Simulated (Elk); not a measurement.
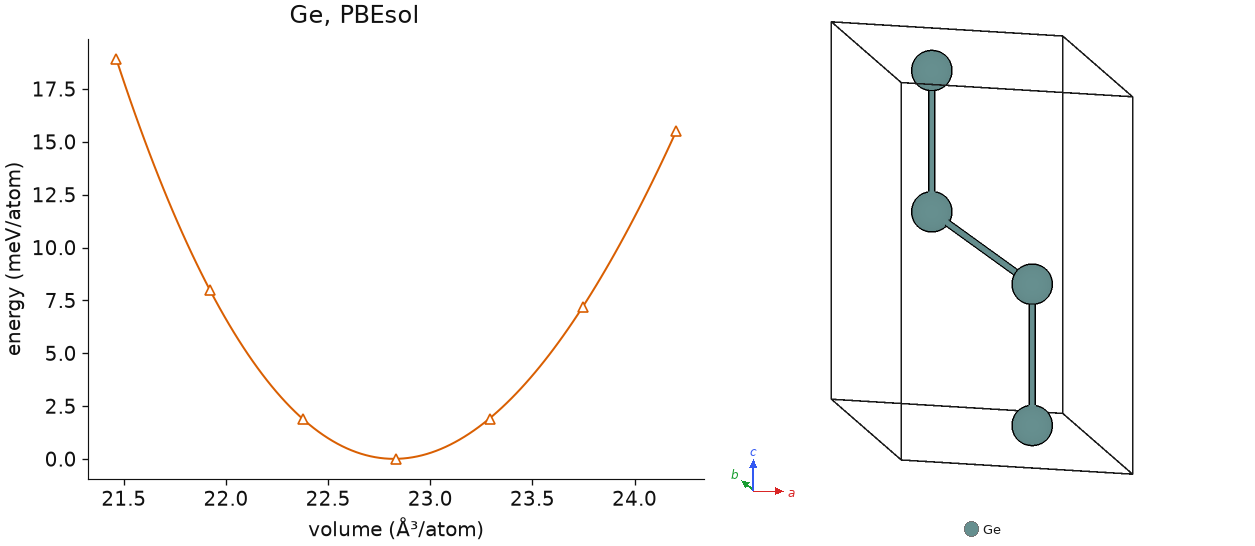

Plotted: energy against volume for Ge, space group P6_3/mmc (No. 194). The conventional cell is drawn beside the plot.

Cell as given: a = 3.998 Å, b = 3.998 Å, c = 6.599 Å, α = 90.00°, β = 90.00°, γ = 120.00°; 4 atoms.

Calculation (Elk 11.2.3 (patched build)): all-electron LAPW DFT, no spin polarisation; energies at scaled volumes of the given cell, shape and fractions fixed, counted from the fit's minimum, third-order Birch-Murnaghan fit. Level: PBEsol.

k mesh 8×8×4; occupations Fermi–Dirac; smearing width 0.05 eV; potentials APW+lo converged; program settings rgkmax 10.

Q: What equilibrium volume and bulk modulus follow from the curve?

A: A third-order Birch–Murnaghan fit gives V0 = 22.82 Å³/atom, B0 = 66.5 GPa and B′ = 4.7.

Keep in mind: shape and atomic fractions are frozen while scaling, which makes layered, chain and framework solids too stiff.

The PBEsol equation of state behind this (4 atoms in its input) took 8.8 min on 8 threads of Intel Xeon 6975P-C (Granite Rapids). The command was `OMP_NUM_THREADS=8 elk`. The host was shared with other jobs.
